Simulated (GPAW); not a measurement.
# The band structure of P

A single layer of P with a rectangular cell, 2.1 Å from its lowest to its highest nuclei, a = 4.632 Å and b = 3.284 Å in the plane. The plot shows bands computed with LDA in GPAW (a plane-wave cutoff of 450 eV). Dots are the computed points. Zero is the top of the valence band.

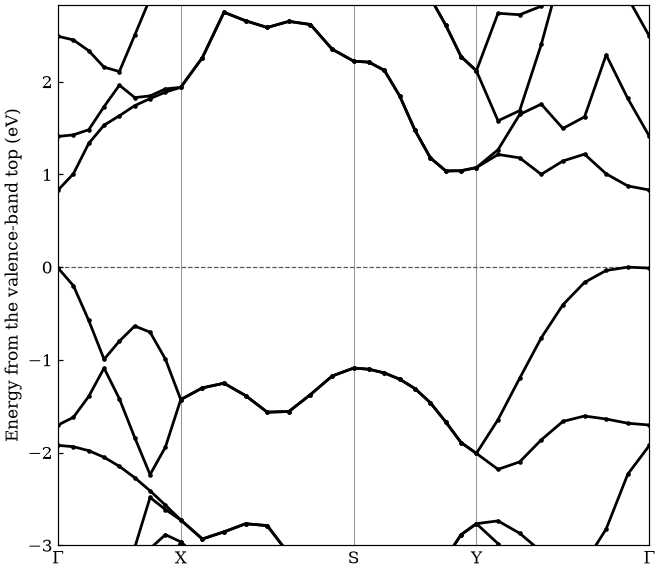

Along this path the valence-band top lies between Γ and Y (about 13 % of the way from Γ) and the conduction-band bottom at Γ. The gap between them is 0.83 eV and indirect; the smallest vertical gap is 0.84 eV, at Γ. LDA as a rule gives too small a gap, so the measured one is probably larger.

The underlying crystal structure is not the ambient form of P, or its cell was measured under non-ambient conditions.

Wall times in the study that this comes from, which may hold more runs than are used here (GPAW, LDA, P, 4 atoms, cutoff 450 eV), all on 4 MPI ranks of Arm Neoverse V2, shared host:

| run | k-mesh | wall time |
| --- | --- | --- |
| SCF | 8×10×1 | 12 s |
| bands | – | 12 s |

Each time is that of one step. Some steps read the files of earlier runs, which need not all be listed here.
